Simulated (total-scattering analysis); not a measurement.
# Thermal motion in Cu₃Au-type Cu₃Pd

500 atoms of Cu₃Au-type Cu₃Pd were heated step by step at zero pressure. The method: classical molecular dynamics, EAM universal-3 functions (Foiles, Baskes and Daw, Phys. Rev. B 33, 7983 (1986)). On the left stands the X-ray G(r) at four temperatures, each an average over 5.2 ps, on the right the mean square displacement along one direction.

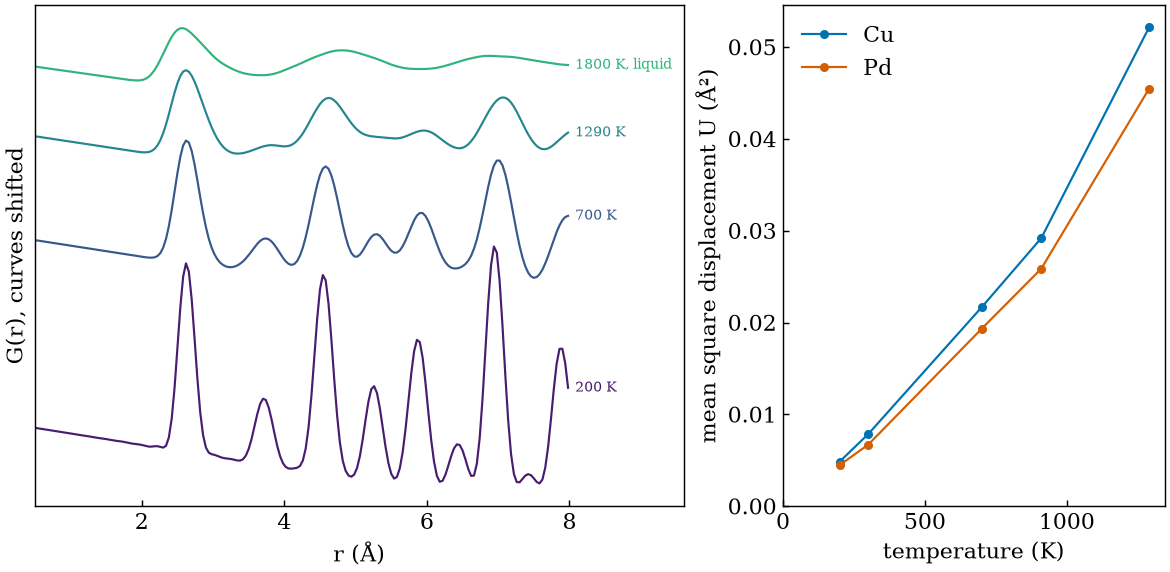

The peaks of G(r) are the distances between atoms; small ripples between them can come from the limited range of Q. Heating makes them wider and lower, since every atom swings further: U of Cu grows from 0.0049 Å² at 200 K to 0.052 Å² at 1290 K. Over that range T rises 6.5-fold and U between 10.1-fold (Pd) and 10.7-fold (Cu), more than in proportion, since the vibrations aren't quite harmonic. The motion is classical, so U goes to zero with the temperature; real atoms keep their zero-point motion. The crystal still holds at 1290 K, and the run at 1800 K is liquid. The melting point can't be read off from that: a small perfect crystal without a surface overheats, so it may even lie below 1290 K.

Unless a measurement is named, the values are calculated.

Run time: 20 s on 1 thread of Arm Neoverse V1, shared host (LAMMPS, dynamics of 29069 steps in all, Cu3Pd, 500 atoms).
